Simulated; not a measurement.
# O vacancy in La₂O₃: how the atoms around it move

An O vacancy in La₂O₃, a crystal with space group P3̄m1: charge state +2, in a supercell of 89 atoms. The atoms were relaxed with PBEsol.

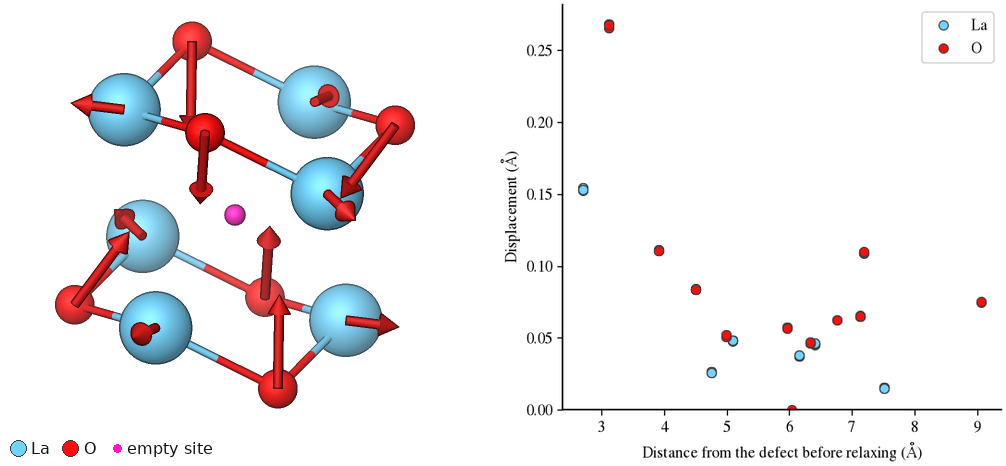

Left: the surroundings of the defect before relaxing, with arrows 6 times as long as the displacements. Right: how far each atom moves.

The nearest neighbours of the empty site are six La. Their distance from it grows from 2.70 to 2.82 Å on average. Six O from farther out come as near as that, 2.87 Å away. The largest displacement is 0.27 Å; beyond 5.9 Å, half the shortest distance between a defect and its periodic image, no atom moves by more than 0.11 Å.

The run (relaxation of atoms, PBEsol, La36O53, 89 atoms, charge +2, k-mesh 1×1×1, cutoff 420 eV) took 2.9 min on 8 threads of Arm Neoverse V1, shared host.
